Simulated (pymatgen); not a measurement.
# Which form of Al₃GaN₄?

Al₃GaN₄ is shown here in two structures: cubic P4̄3m with a = 4.401 Å, and monoclinic Pm with a = 5.038 Å, b = 3.125 Å, c = 5.411 Å and β = 90.0°; both cells were computed by DFT. Both patterns are computed, not measured: kinematic X-ray intensities for Co Kα radiation (1.7903 Å) from 5° to 55°, with B factors of 0.3 to 0.5 Å² and neutral spherical atoms. Lines under 0.5 % of the strongest are left out.

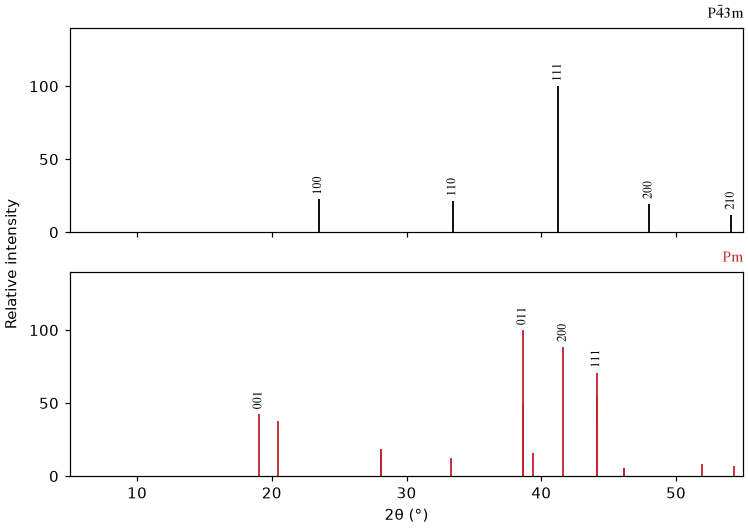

A line at 38.63° (100 %) points to Pm: P4̄3m has none within 0.6° of it. Both take about 10.7 Å³ an atom, so the density would hardly tell them apart. The simulation doesn't tell which of the two is stable.

What the underlying runs cost (pymatgen, X-ray powder pattern, Al3GaN4): 2 runs, 1.2 to 1.4 s each, on 1 thread of Intel Xeon 6975P-C (Granite Rapids), shared host.
